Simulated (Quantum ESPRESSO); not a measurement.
# SnS₂: infrared lines

SnS₂ in the hexagonal space group P6₃mc; a = 3.658 Å and c = 12.112 Å. Zone-centre modes computed with PBEsol in Quantum ESPRESSO, at the computed lattice constants. Each line is drawn with a width of 10 cm⁻¹, chosen for the plot; the lines are those of transverse modes, and the longitudinal ones of polar modes lie higher.

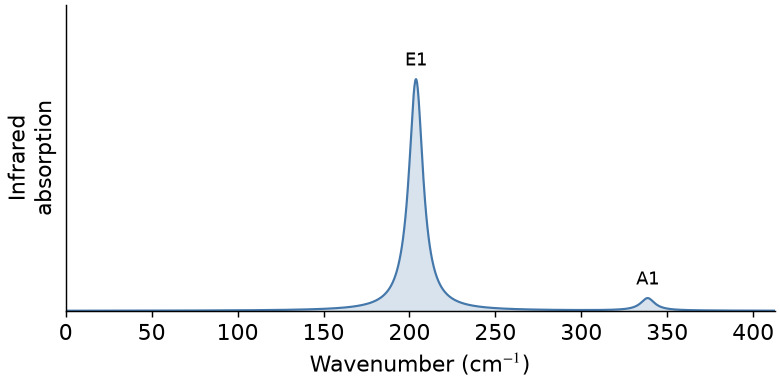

Of the 18 modes at the zone centre three are acoustic. The other 15 lie at ten frequencies. The strongest infrared line is the E1 one at 203.8 cm⁻¹.

| frequency (cm⁻¹) | modes | infrared (strongest = 100) |
| --- | --- | --- |
| 19.9 | 2 | 0 |
| 27.5 | 1 | 0 |
| 192.0 | 2 | 0 |
| 196.3 | 2 | 0.8 |
| 203.8 | 2 | 100 |
| 207.9 | 2 | 0 |
| 302.3 | 1 | 0 |
| 302.7 | 1 | 0 |
| 338.6 | 1 | 5.4 |
| 350.4 | 1 | 0 |

SnS₂ normally takes another structure (P3̄m1). Its layers are held together partly by dispersion forces, which PBEsol leaves out, so spacings and soft modes between them are uncertain.

Wall times in the study that this comes from, which may hold more runs than are used here (PBEsol, SnS2, 6 atoms, k-mesh 6×6×2, cutoff 72 Ry), on shared hosts:

| program | run | hardware | wall time |
| --- | --- | --- | --- |
| Quantum ESPRESSO's pw.x | SCF | 4 MPI ranks of Arm Neoverse V2 | 27 s |
| Quantum ESPRESSO's ph.x | phonons by linear response | 4 MPI ranks of Arm Neoverse V2 | 25 min |
| Quantum ESPRESSO's dynmat.x | zone-centre modes, IR and Raman | 1 thread of Arm Neoverse V2 | 0.47 s |

Each time is that of one step. Some steps read the files of earlier runs, which need not all be listed here.

[This study's Quantum ESPRESSO runs used version 7.5.]
